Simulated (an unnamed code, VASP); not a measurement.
# ZnS: VASP beside the unnamed code

Aim: how closely do two programs agree when they are given the same cell, functional and k mesh? Other levels of theory on this material are compared in a session of their own. Valence electrons are named where the data sets of a main pair hold unlike numbers.

Calculated with the unnamed code; plane waves, with VASP 6.6.1 beside it; band structure at r2SCAN and band structure at BLYP.

The database entry behind the starting cell differs from later determinations by our own check (about 0.1 % short), so it need not match the best structure at ambient conditions.

### 1. The structure

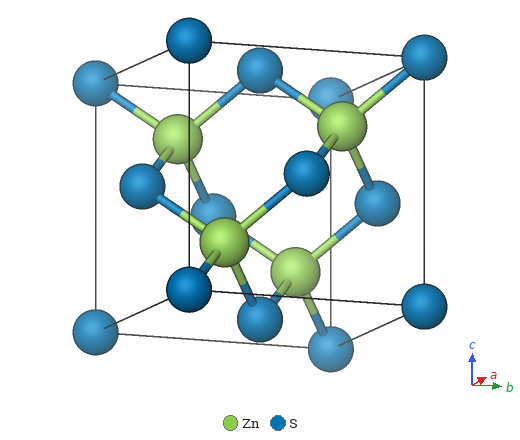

The cell as given, from a free direction (zinc green, sulfur blue). This picture shows the conventional cell, with its axes. Bonds to atoms that aren't drawn are left out. Some periodic images of atoms are drawn too.

### 2. VASP: band structure, r2SCAN

Levels along a path test the potential and the projectors away from the mesh points.

Lines of VASP's logs that name or quote its potential files are left out.

INCAR reads:

```
SYSTEM = ZnS
PREC = Accurate
ENCUT = 400
EDIFF = 1E-06
NELM = 100
ISMEAR = 0
SIGMA = 0.02
LREAL = .FALSE.
ALGO = Normal
METAGGA = R2SCAN
LASPH = .TRUE.
NBANDS = 21
LORBIT = 11
LWAVE = .FALSE.
LCHARG = .FALSE.
KPAR = 4
```

POSCAR reads:

```
ZnS
1.0
    0.0000000000      2.7020000000      2.7020000000
    2.7020000000      0.0000000000      2.7020000000
    2.7020000000      2.7020000000      0.0000000000
Zn S
1 1
Direct
    0.2500000000      0.2500000000      0.2500000000
    0.0000000000      0.0000000000      0.0000000000
```

KPOINTS reads:

```
Automatic mesh
0
Gamma
5 5 5
0 0 0
```

KPOINTS_OPT reads:

```
Line mode
16
Line-mode
Reciprocal
  0.00000000   0.00000000   0.00000000 GAMMA
  0.50000000   0.00000000   0.50000000 X

  0.50000000   0.00000000   0.50000000 X
  0.50000000   0.25000000   0.75000000 W

  0.50000000   0.25000000   0.75000000 W
  0.37500000   0.37500000   0.75000000 K

  0.37500000   0.37500000   0.75000000 K
  0.00000000   0.00000000   0.00000000 GAMMA

  0.00000000   0.00000000   0.00000000 GAMMA
  0.50000000   0.50000000   0.50000000 L

  0.50000000   0.50000000   0.50000000 L
  0.62500000   0.25000000   0.62500000 U

  0.62500000   0.25000000   0.62500000 U
  0.50000000   0.25000000   0.75000000 W

  0.50000000   0.25000000   0.75000000 W
  0.50000000   0.50000000   0.50000000 L

  0.50000000   0.50000000   0.50000000 L
  0.37500000   0.37500000   0.75000000 K

  0.62500000   0.25000000   0.62500000 U
  0.50000000   0.00000000   0.50000000 X
```

PAW data sets: Zn and S (PBE family, release 64).

Run with:

```
$ mpirun -np 4 vasp_std
```

Numbers of over 12 decimals in the logs are rounded to 6 here.

Log:

```text
[banner, memory and clock lines left out]
running    4 mpi-ranks, on    1 nodes
 distrk:  each k-point on    1 cores,    4 groups
 distr:  one band on    1 cores,    1 groups

 POSCAR found type information on POSCAR ZnS
 POSCAR found :  2 types and       2 ions
|                                                                             |
|               ----> ADVICE to this user running VASP <----                  |
|                                                                             |
|     You enforced a specific xc type in the INCAR file but a different       |
|     [... a line on the potential file left out ...]
|     I HOPE YOU KNOW WHAT YOU ARE DOING!                                     |
|                                                                             |

 LDA part: xc-table for (None), standard interpolation
 POSCAR, INCAR and KPOINTS ok, starting setup
 FFT: planning ... GRIDC
 FFT: planning ... GRID_SOFT
 FFT: planning ... GRID
 WAVECAR not read
 entering main loop
       N       E                     dE             d eps       ncg     rms          rms(c)
DAV:   1     0.767696771756E+02    0.76770E+02   -0.67326E+03   428   0.859E+02
DAV:   2    -0.143138677800E+02   -0.91084E+02   -0.82609E+02   450   0.222E+02
DAV:   3    -0.218383868555E+02   -0.75245E+01   -0.74424E+01   485   0.586E+01
DAV:   4    -0.219265682580E+02   -0.88181E-01   -0.88120E-01   485   0.643E+00
DAV:   5    -0.219269754713E+02   -0.40721E-03   -0.40720E-03   483   0.434E-01    0.706E+00
DAV:   6    -0.188671139395E+02    0.30599E+01   -0.10898E+00   440   0.283E+01    0.629E+00
DAV:   7    -0.188342895391E+02    0.32824E-01   -0.33410E-01   507   0.791E+00    0.371E+00
DAV:   8    -0.188491620216E+02   -0.14872E-01   -0.31934E-02   480   0.136E+00    0.117E+00
DAV:   9    -0.188504023359E+02   -0.12403E-02   -0.34842E-03   504   0.111E+00    0.154E-01
DAV:  10    -0.188505513738E+02   -0.14904E-03   -0.88115E-04   450   0.270E-01    0.102E-01
DAV:  11    -0.188505425390E+02    0.88349E-05   -0.48422E-05   524   0.134E-01    0.501E-02
DAV:  12    -0.188505824347E+02   -0.39896E-04   -0.49149E-05   460   0.487E-02    0.171E-02
DAV:  13    -0.188505805116E+02    0.19230E-05   -0.12293E-06   510   0.861E-03    0.107E-02
DAV:  14    -0.188505821371E+02   -0.16254E-05   -0.36186E-07   285   0.156E-02    0.322E-03
DAV:  15    -0.188505833940E+02   -0.12570E-05   -0.11572E-07   255   0.620E-03    0.268E-03
DAV:  16    -0.188505833865E+02    0.75365E-08   -0.38439E-08   240   0.296E-03
   1 F= -.18850583E+02 E0= -.18850583E+02  d E =-.108181E-35
 Start KPOINTS_OPT (optional k-point list driver)
k-point batch [1-10\160]
       N       E                     dE             ncg
DAV:   1     0.421197929029E+03   -0.88789E+03      420
DAV:   2    -0.535328207023E+03   -0.95653E+03      460
DAV:   3    -0.616207316758E+03   -0.80879E+02      465
DAV:   4    -0.617075966741E+03   -0.86865E+00      490
DAV:   5    -0.617079977744E+03   -0.40110E-02      503
DAV:   6    -0.617080006719E+03   -0.28976E-04      501
DAV:   7    -0.617080006953E+03   -0.23361E-06      428
[...]
k-point batch [151-160\160]
       N       E                     dE             ncg
DAV:   1     0.278790460551E+03   -0.57553E+04      420
DAV:   2    -0.640396450158E+03   -0.91919E+03      441
DAV:   3    -0.710371586730E+03   -0.69975E+02      529
DAV:   4    -0.711143135879E+03   -0.77155E+00      470
DAV:   5    -0.711146300592E+03   -0.31647E-02      498
DAV:   6    -0.711146325138E+03   -0.24546E-04      485
DAV:   7    -0.711146325365E+03   -0.22697E-06      431
```

Hardware: 4 MPI ranks of AMD EPYC 7R43 (Zen 3), shared host.

Parts of OUTCAR (step 2):

```text
ion  position               nearest neighbor table
   1  0.250  0.250  0.250-   2 2.34   2 2.34   2 2.34   2 2.34
   2  0.000  0.000  0.000-   1 2.34   1 2.34   1 2.34   1 2.34

  LATTYP: Found a face centered cubic cell.
 ALAT       =     5.4040000000

 Subroutine GETGRP returns: Found 24 space group operations
 (whereof 24 operations were pure point group operations)

The static configuration has the point symmetry T_d .

 Found     10 irreducible k-points:

   k-points           NKPTS =     10   k-points in BZ     NKDIM =     10   number of bands    NBANDS=     21

   dimension x,y,z NGX =    28 NGY =   28 NGZ =   28
   dimension x,y,z NGXF=    56 NGYF=   56 NGZF=   56

   ENCUT  =  400.0 eV  29.40 Ry    5.42 a.u.   6.23  6.23  6.23*2*pi/ulx,y,z

   NELECT =      18.0000    total number of electrons

 k-points in reciprocal lattice and weights: Automatic mesh
   0.00000000  0.00000000  0.00000000       0.008
   0.20000000  0.00000000  0.00000000       0.064
   0.40000000  0.00000000  0.00000000       0.064
   0.20000000  0.20000000  0.00000000       0.048
   0.40000000  0.20000000  0.00000000       0.192
  -0.40000000  0.20000000  0.00000000       0.192
  -0.20000000  0.20000000  0.00000000       0.096
   0.40000000  0.40000000  0.00000000       0.048
  -0.40000000  0.40000000  0.00000000       0.096
  -0.40000000  0.40000000  0.20000000       0.192

 average (electrostatic) potential at core
       1 -41.7756       2 -91.5860

 E-fermi :   2.0102

 k-point     1 :       0.0000    0.0000    0.0000
  band No.  band energies     occupation
    ...
      5      -4.1173      2.00000
      6      -4.1173      2.00000
      7       1.8374      2.00000
      8       1.8374      2.00000
      9       1.8375      2.00000
     10       4.5083      0.00000
     11       8.7348      0.00000
     12       8.7350      0.00000
     13       8.7350      0.00000
     14      14.1385      0.00000
    ...

 k-point     2 :       0.2000    0.0000    0.0000
  band No.  band energies     occupation
    ...
      5      -4.1184      2.00000
      6      -4.1184      2.00000
      7      -0.3062      2.00000
      8       1.4972      2.00000
      9       1.4972      2.00000
     10       5.7472      0.00000
     11       8.8787      0.00000
     12       9.2584      0.00000
     13       9.2586      0.00000
     14      13.2553      0.00000
    ...

 k-point     3 :       0.4000    0.0000    0.0000
  band No.  band energies     occupation
    ...
      5      -4.0960      2.00000
      6      -4.0960      2.00000
      7      -2.8548      2.00000
      8       1.0237      2.00000
      9       1.0238      2.00000
     10       5.7068      0.00000
     11       9.2930      0.00000
     12       9.2932      0.00000
     13      10.8715      0.00000
     14      14.3529      0.00000
    ...

  Total       -0.2092246     -0.2092246     -0.2092246      0.0000000      0.0000000      0.0000000
  in kB       -8.4964467     -8.4964467     -8.4964467      0.0000000      0.0000000      0.0000000
  external PRESSURE =      -8.4964467 kB  Pullay stress =       0.0000000 kB

  energy-cutoff  :      400.00
  volume of cell :       39.45
      direct lattice vectors                 reciprocal lattice vectors
     0.000000000  2.702000000  2.702000000    -0.185048113  0.185048113  0.185048113
     2.702000000  0.000000000  2.702000000     0.185048113 -0.185048113  0.185048113
     2.702000000  2.702000000  0.000000000     0.185048113  0.185048113 -0.185048113

 POSITION                                       TOTAL-FORCE (eV/Angst)
 -----------------------------------------------------------------------------------
      1.35100      1.35100      1.35100         0.000000      0.000000      0.000000
      0.00000      0.00000      0.00000        -0.000000     -0.000000     -0.000000
 -----------------------------------------------------------------------------------
    total drift:                               -0.000012     -0.000012     -0.000012

  FREE ENERGIE OF THE ION-ELECTRON SYSTEM (eV)
  ---------------------------------------------------
  free  energy   TOTEN  =       -18.8505833865 eV

  energy  without entropy=      -18.8505833865  energy(sigma->0) =      -18.85058339

 total charge
# of ion       s       p       d       tot
------------------------------------------
    1        0.499   0.474   9.817  10.790
    2        1.301   2.466   0.000   3.768
--------------------------------------------------
tot          1.800   2.941   9.817  14.558

[... 3 further parts left out ...]
```

The run ends at a pressure of -0.85 GPa.

### 3. The unnamed code: band structure, r2SCAN

The unnamed code runs on its default PAW (the set named soft_2) files.

The same cell, functional, mesh and smearing now go to the unnamed code, which takes its cutoff from its data sets.

input.yaml reads:

```yaml
crystal:
  lattice:
    - [0.0, 2.702, 2.702]
    - [2.702, 0.0, 2.702]
    - [2.702, 2.702, 0.0]
  atoms:
    - { symbol: Zn, position: [0.25, 0.25, 0.25] }
    - { symbol: S, position: [0.0, 0.0, 0.0] }
hamiltonian:
  xc: r2scan
  pseudopotentials: { kind: paw }
kpoints:
  mp_grid: { grid: [5, 5, 5] }
  band_path:
    path:
      - [0.0, 0.0, 0.0]
      - [0.16667, 0.0, 0.16667]
      - [0.33333, 0.0, 0.33333]
      - [0.5, 0.0, 0.5]
      - [0.5, 0.08333, 0.58333]
      - [0.5, 0.18333, 0.68333]
      - [0.5, 0.25, 0.75]
      - [0.45, 0.3, 0.75]
      - [0.40833, 0.34167, 0.75]
      - [0.35, 0.35, 0.7]
      - [0.225, 0.225, 0.45]
      - [0.075, 0.075, 0.15]
      - [0.03333, 0.03333, 0.03333]
      - [0.23333, 0.23333, 0.23333]
      - [0.4, 0.4, 0.4]
      - [0.51667, 0.46667, 0.51667]
      - [0.55833, 0.38333, 0.55833]
      - [0.60833, 0.28333, 0.60833]
      - [0.60833, 0.25, 0.64167]
      - [0.55833, 0.25, 0.69167]
      - [0.51667, 0.25, 0.73333]
      - [0.5, 0.3, 0.7]
      - [0.5, 0.38333, 0.61667]
      - [0.5, 0.48333, 0.51667]
      - [0.475, 0.475, 0.55]
      - [0.425, 0.425, 0.65]
      - [0.38333, 0.38333, 0.73333]
      - [0.59167, 0.18333, 0.59167]
      - [0.55, 0.1, 0.55]
      - [0.5, 0.0, 0.5]
    npoints: 1
scf:
  occupations: { method: gaussian, width: 0.02 }
  n_extra_bands: 7
output:
  forces: true
  stress: true
  eigenvalues: true
  write_density: true
  write_potential: true
  elf: true
  volumetric_format: npy
```

Run with:

```
$ dft run input.yaml --threads 2 --pin off --max-ram 4608MiB --backend cpu --events-out ev --progress --plain --runs-dir out
```

Log:

```text
scf.n_extra_bands = 7 over 9 filled bands (N_el = 18.0): the run solves 16 bands
Engine: dft, aarch64-unknown-linux-gnu
Pseudopotentials: kind: paw
Pseudopotential: Zn, paw, valence charge 12, recommended cutoff 500 eV (meta_gga), Zn.paw
Pseudopotential: S, paw, valence charge 6, recommended cutoff 500 eV (meta_gga), S.paw
Functional definition: r2SCAN
  parameter k0 = 0.174
  parameter k1 = 0.065
  parameter a1 = 4.9479
  exchange = r2scan_x(k0 = k0, k1 = k1, a1 = a1)
  correlation = r2scan_c
Crystal: 2 atoms, lattice volume = 39.454 Å³
Basis set: ecut = 500 eV, 965 PW (Γ), exchange–correlation on 120×120×120 points (64 copies of the dense FFT grid, shifted against one another)
Bands: 16, of which v1, the nominal top of the filled ones, is band 9 counted from 1 (8 counted from 0)
Symmetry: 24 space group operations
Space group: F-43m (ITA 216), of the structure as read, at distance tolerance 3.4e-5 Å
k-points: 10 of 125 (time reversal used)
Non-local potential: Zn, projectors of the file, l = 0: 2, l = 1: 2, l = 2: 3, l = 3: 1
Non-local potential: S, projectors of the file, l = 0: 2, l = 1: 2, l = 2: 2
PAW form: soft (Blöchl's): semilocal exchange-correlation on the pseudo side does not see the compensation charge
PAW frozen core: Zn, regenerated for the run's functional (the file was generated under x = pbe(κ = 0.804, μ = 0.219515), c = pbe(β = 0.066725))
PAW frozen core: S, regenerated for the run's functional (the file was generated under x = pbe(κ = 0.804, μ = 0.219515), c = pbe(β = 0.066725))
PAW one-centre angular grid: Zn, 590 points (default); XC on 261 of its mesh's 2673 points in the sphere
PAW one-centre angular grid: S, 302 points (default); XC on 160 Gauss nodes
Initial density: superposition of atomic densities (neutral atoms: chi_scale 0, normalization atom), corrected by the library's trained network
Initial wavefunctions: pseudopotential atomic-orbital guess
Functional: x = r2scan, c = r2scan; τ floored in thin density (d = 2e-4 eV/Å³)
SCF iter   1: F=—  HF=-4233.442200 eV  |F-HF|=—  |Δ(HF+E_count)|=         —  Δρ=1.56e-2  dr2=4.69e-2  dr2_τ=6.63e-3  ethr=1.77e-3  ⟨swp⟩=6.5  Hψ=990  notcnv=0
preconditioner: auto → none  [insulator: Δε(μ)=2.647 eV  Ē_g=15.688 eV  σ=0.020 eV  W_gap=1.00  n_scr=14 (ndim 8)  ℏωp=25.1 eV  f_vac=0.027  D(μ)=0.00/eV (n_scr^D=0)  ε∞_Penn≈3.6]
SCF iter   2: F=—  HF=-4233.444929 eV  |F-HF|=—  |Δ(HF+E_count)|=   2.73e-3  Δρ=4.57e-3  dr2=8.18e-3  dr2_τ=3.31e-4  ethr=2.60e-4  ⟨swp⟩=2.6  Hψ=375  notcnv=0  defer=23
SCF iter   3: F=—  HF=-4233.439816 eV  |F-HF|=—  |Δ(HF+E_count)|=   5.11e-3  Δρ=2.94e-3  dr2=1.40e-3  dr2_τ=8.71e-6  ethr=4.54e-5  ⟨swp⟩=2.4  Hψ=271  notcnv=0  defer=23
SCF iter   4: F=—  HF=-4233.440120 eV  |F-HF|=—  |Δ(HF+E_count)|=   3.04e-4  Δρ=1.63e-4  dr2=1.45e-5  dr2_τ=5.40e-7  ethr=7.79e-6  ⟨swp⟩=2.6  Hψ=327  notcnv=0  defer=23
SCF iter   5: F=—  HF=-4233.440119 eV  |F-HF|=—  |Δ(HF+E_count)|=   1.53e-6  Δρ=6.78e-5  dr2=1.54e-6  dr2_τ=2.96e-8  ethr=8.03e-8  ⟨swp⟩=2.1  Hψ=200  notcnv=0  defer=23
SCF iter   6: F=-4233.440119 eV  HF=-4233.440119 eV  |F-HF|=3.40e-9  |Δ(HF+E_count)|=   1.58e-7  Δρ=7.16e-6  dr2=1.46e-8  dr2_τ=1.72e-9  ethr=5.56e-10  ⟨swp⟩=10.5  Hψ=1172  notcnv=0
SCF 1 converged in 6 iterations: F = -4233.440119 eV  dr2 = 1.46e-8
  greatest PAW one-centre occupation: 0.983 electrons in one spin orbital (limit 2), on the Zn atom at site 0 (counted from 0), in its partial waves of l = 2
NSCF: frozen V_eff on 30 k-points
SCF converged after 6 iterations
Free energy (F): -4233.440119 eV
Harris-Foulkes:  -4233.440119 eV  (|F-HF|=3.40e-9)
Internal energy: -4233.440119 eV  (E = F + TS)
E sigma→0 (E₀):  -4233.440119 eV
Fermi energy:    6.846139 eV
--- Per-component energies (eV) ---
  E_band       = -2.492726
  E_kinetic    = 237.398919
  E_local      = -2046.674321  (includes V_loc(G=0)·N_el)
  E_nonlocal   = 646.683204
  E_hartree    = 858.533684
  E_xc         = -215.679614
  E_vxc        = -148.075407  (∫ρ·V_xc dr)
  E_paw        = -2460.030257  (= ΣΔE_a)
  E_vpaw       = -416.218083  (= ΣTr[D̂ρ^β])
  E_aug_tail   = -0.000055  (compensation charges beyond the density's cutoff)
  E_vtau       = 7.326766  (kinetic-family band-sum trace: ∫τ·v_τ [+ j·A + Jᵃ·Aᵃ] dr)
  E_ewald      = -1253.379294
  E_core_change = -0.292385  (= ΣΔE_core)
  E_smearing   = -0.000000  (= −TS)
  E_closure    = 0.000000  (closes the sum)
  Σ components = -4233.440119   (vs F -4233.440119, Δ=0.00e0)
--- Forces (eV/Å), atoms counted from 1 ---
  atom   1  Zn    -0.00000000     0.00000000    -0.00000000
  atom   2  S      0.00000000    -0.00000000    -0.00000000
  max |Σ_I F_I| component: 3.70e-17 eV/Å
--- Stress (GPa, compression-positive) ---
       -0.568135       0.000000      -0.000000
        0.000000      -0.568135       0.000000
       -0.000000       0.000000      -0.568135
  P = ⅓ Tr σ = -0.5681 GPa (-5.681 kbar)
--- Band table (eV; the first three rows and the last of 10) ---
  k-point 0: bands = [... 5 lower, -0.4501, 5.5148, 5.5148, 5.5148, 8.1773, 12.3832, 12.3832, 12.3832, ... 3 higher]
  k-point 1: bands = [... 5 lower, -0.4511, 3.3711, 5.1743, 5.1743, 9.4160, 12.5304, 12.9041, 12.9041, ... 3 higher]
  k-point 2: bands = [... 5 lower, -0.4278, 0.8215, 4.7002, 4.7002, 9.3768, 12.9405, 12.9405, 14.5306, ... 3 higher]
  k-point 9: bands = [... 5 lower, -0.2155, 1.0449, 2.6345, 3.4284, 11.3527, 11.7203, 13.2109, 15.9522, ... 3 higher]
```

Elapsed: 3.8 s, on 2 threads of Arm Neoverse N1, shared host; peak memory 0.4 GiB.

### 4. Side by side

Known differences besides the potentials themselves: VASP keeps PBE cores, the unnamed code makes them for the functional; the cutoff is 500 eV in the unnamed code and 400 eV in VASP. Total energies have different zeros and are not compared.

The two programs side by side:

```
                     quantity  unnamed  VASP  difference
               pressure (GPa)   -0.57  -0.85       +0.28
gap over the path points (eV)   2.663  2.671      -0.008
```

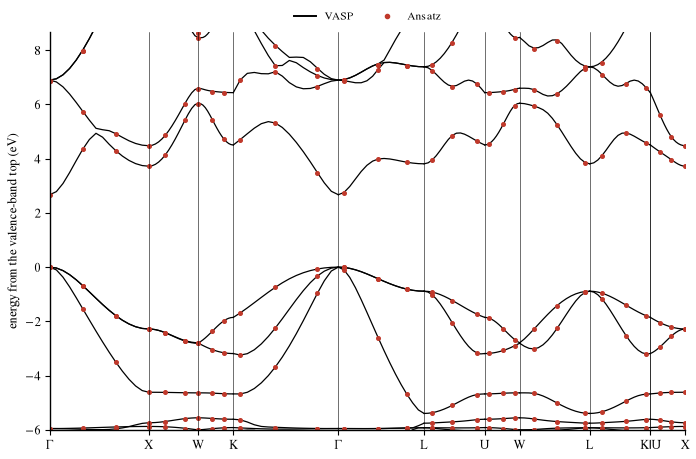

Bands from VASP (lines) and levels from the unnamed code (dots). Dots without a line are higher empty bands that the VASP plot leaves out.

Levels at points of the path, from each program's valence-band top (eV; 4 filled, then empty):

```
k (reciprocal lattice)                                  unnamed                                     VASP
     0.000 0.000 0.000      -5.96 0.00 0.00 0.00 2.66 6.87 6.87      -5.96 0.00 0.00 0.00 2.67 6.90 6.90
     0.167 0.000 0.167   -5.95 -1.54 -0.68 -0.68 4.34 5.73 7.97   -5.93 -1.54 -0.68 -0.68 4.35 5.75 8.01
     0.333 0.000 0.333  -5.91 -3.50 -1.79 -1.79 4.29 4.91 10.00  -5.90 -3.50 -1.79 -1.79 4.30 4.92 10.03
     0.500 0.000 0.500  -5.75 -4.62 -2.28 -2.28 3.72 4.47 11.73  -5.74 -4.62 -2.28 -2.28 3.72 4.48 11.76
     0.500 0.083 0.583  -5.70 -4.62 -2.42 -2.42 4.13 4.86 10.95  -5.69 -4.62 -2.42 -2.42 4.14 4.87 10.99
     0.500 0.183 0.683   -5.59 -4.63 -2.73 -2.71 5.42 6.03 9.25   -5.59 -4.63 -2.73 -2.71 5.43 6.05 9.28
     0.500 0.250 0.750   -5.56 -4.64 -2.81 -2.79 6.03 6.58 8.44   -5.56 -4.64 -2.81 -2.79 6.04 6.60 8.47
     0.450 0.300 0.750   -5.59 -4.65 -3.04 -2.37 5.43 6.47 8.80   -5.58 -4.65 -3.04 -2.36 5.44 6.49 8.84
     0.408 0.342 0.750   -5.61 -4.67 -3.16 -1.98 4.71 6.43 9.57   -5.61 -4.67 -3.16 -1.98 4.72 6.45 9.61
     0.350 0.350 0.700   -5.64 -4.68 -3.25 -1.69 4.70 6.89 9.55   -5.63 -4.68 -3.25 -1.69 4.71 6.91 9.60
```

Among the levels compared at these points, filled levels agree within 10 meV and empty ones within 50 meV.

### 5. The unnamed code: band structure, BLYP

The same path points are solved in both programs, so levels can be compared one by one.

input.yaml: that of step 3 with these lines changed.

```diff
@@ -9,3 +9,3 @@
 hamiltonian:
-  xc: r2scan
+  xc: blyp
   pseudopotentials: { kind: paw }
@@ -53,5 +53 @@
   eigenvalues: true
-  write_density: true
-  write_potential: true
-  elf: true
-  volumetric_format: npy
```

Log:

```text
[...]
Crystal: 2 atoms, lattice volume = 39.454 Å³
Basis set: ecut = 420 eV, 749 PW (Γ), exchange–correlation on 54×54×54 points (8 copies of the dense FFT grid, shifted against one another)
Bands: 16, of which v1, the nominal top of the filled ones, is band 9 counted from 1 (8 counted from 0)
Symmetry: 24 space group operations
[...]
k-points: 10 of 125 (time reversal used)
[...]
k-point 0: bands = [... 5 lower, 0.1998, 6.1557, 6.1557, 6.1557, 8.2433, 12.5665, 12.5665, 12.5665, ... 3 higher]
  k-point 1: bands = [... 5 lower, 0.1988, 4.0107, 5.8265, 5.8265, 9.5044, 12.7308, 13.0699, 13.0699, ... 3 higher]
  k-point 2: bands = [... 5 lower, 0.2216, 1.5519, 5.3706, 5.3706, 9.5017, 13.1708, 13.1708, 14.7218, ... 3 higher]
  k-point 9: bands = [... 5 lower, 0.4426, 1.7328, 3.3868, 4.1526, 11.6635, 11.8681, 13.4474, 16.1099, ... 3 higher]
[key lines of the parts left out:]
SCF converged after 6 iterations
Free energy (F): -4236.792343 eV
Fermi energy:    7.199588 eV
P = ⅓ Tr σ = 5.4788 GPa (54.788 kbar)
```

Elapsed: 1.8 s, on 2 threads; peak memory 0.28 GiB.

(Continued in part 2 of 2.)

[Lines on the potential files, build, host, timing and source positions are cut from VASP's logs without a mark.]

[Logs are printed without paths, hosts, clocks, repeated set-up lines and the standing remarks that a program may print on its own settings, such as how far it seeks lower states.]

[Hosts, paths, dates, database ids (printed as entryN), source tags and the programs' standing remarks are cut or masked in the printed files.]
